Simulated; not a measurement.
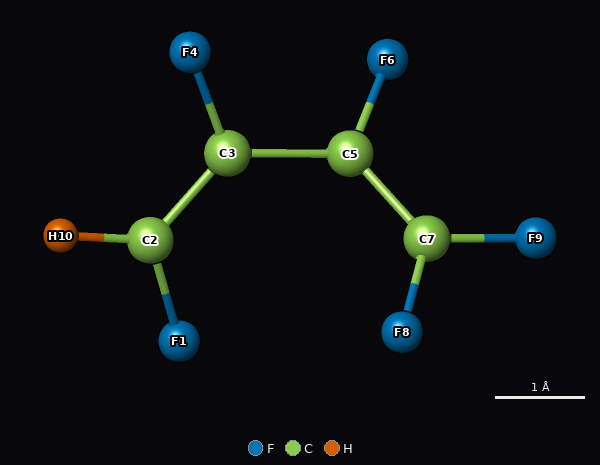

**Figure 1.** The input geometry (ball-and-stick view, seen at a tilt; atoms are numbered from 1 in the order of the input).

Single-point calculation, with input and output: C4HF5

- system: C4HF5, SMILES FC=C(F)C(F)=C(F)F
- method: RKS PBE0-D4/def2-SVP

The geometry comes from this level: PBE0-D4/def2-TZVP.

Input file
```yaml
crystal:
  periodic: [false, false, false]
  atoms:
    - {symbol: F, position_ang: [0.388236, 1.998672, 0.420976]}
    - {symbol: C, position_ang: [-0.216573, 1.495195, -0.647950]}
    - {symbol: C, position_ang: [-0.565953, 0.216497, -0.711126]}
    - {symbol: F, position_ang: [-1.226017, -0.203957, -1.800337]}
    - {symbol: C, position_ang: [-0.324201, -0.810209, 0.280063]}
    - {symbol: F, position_ang: [-1.368015, -1.586527, 0.595422]}
    - {symbol: C, position_ang: [0.838170, -1.037665, 0.882817]}
    - {symbol: F, position_ang: [1.937668, -0.384713, 0.624370]}
    - {symbol: F, position_ang: [1.009966, -1.941624, 1.807020]}
    - {symbol: H, position_ang: [-0.390081, 2.203033, -1.448354]}
basis:
  gaussian: {orbitals: def2-SVP}
hamiltonian: {xc: pbe0, dispersion: d4}
output: {orbitals: {seedname: orbitals}}
```

Command:
```bash
dft run in.yaml --threads 4 --pin off --events-out ev --progress --plain --max-ram 11315MiB
```

Output
```
Functional definition: PBE0
  name "PBE0"
  cite "Adamo & Barone, J. Chem. Phys. 110, 6158 (1999) doi:10.1063/1.478522"
  cite "Perdew, Burke & Ernzerhof, Phys. Rev. Lett. 77, 3865 (1996) doi:10.1103/PhysRevLett.77.3865"
  parent pbe
  parameter a = 0.25
  parameter kappa = 0.804
  parameter beta = 0.06672455060314922
  exchange = (1 - a)*pbe_x(kappa = kappa, mu = beta*pi^2/3) + a*exact_x
  correlation = pbe_c(beta = beta)
1430 factors; their error is unknown
mean field evaluation 1: about -17712.3844 eV, gradient 3.6e1 eV
mean field evaluation 2: about -17712.0629 eV, gradient 3.8e1 eV
mean field evaluation 4: about -17714.7577 eV, gradient 2.1e0 eV
mean field evaluation 8: about -17714.7633 eV, gradient 8.6e-2 eV
mean field evaluation 16: about -17714.7689 eV, gradient 1.1e-4 eV
mean field -17714.76887616 eV, -651.0057486972 hartree, gradient 4.1e-5 eV, S^2 0.000000; 0 other end points of the search recorded, 0 dependent functions left out
reference -17714.76889157 eV, -651.0057492637 hartree; 35, 35 occupied and 96, 96 virtual orbitals, 1430 factors
Total energy: -17714.95859652 eV, -651.0127207917 hartree
```

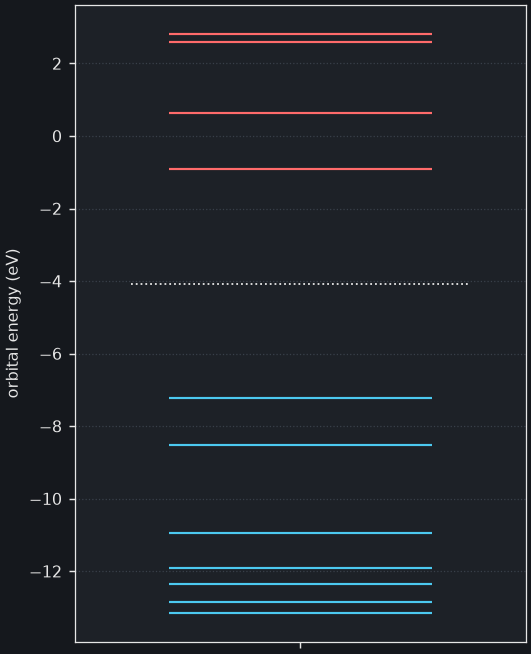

**Figure 2.** Orbital energies near the frontier; the dotted line parts filled from empty levels, and levels within 0.02 eV of each other stand side by side. Highest filled −7.23 eV, lowest empty −0.92 eV, 6.31 eV apart.

Key numbers

- outcome: converged
- total energy: −17714.9586 eV
- mean-field energy: −17714.7689 eV
- dispersion energy: −0.1897 eV
- SCF solution under orbital rotations: stable
- HOMO: −7.23 eV
- LUMO: −0.92 eV
- hardware: 4 threads of Arm Neoverse V1, 23 GiB of memory available, shared host
- wall time: 1.8 s (CPU time 6.4 s)
- peak memory: 0.36 GiB
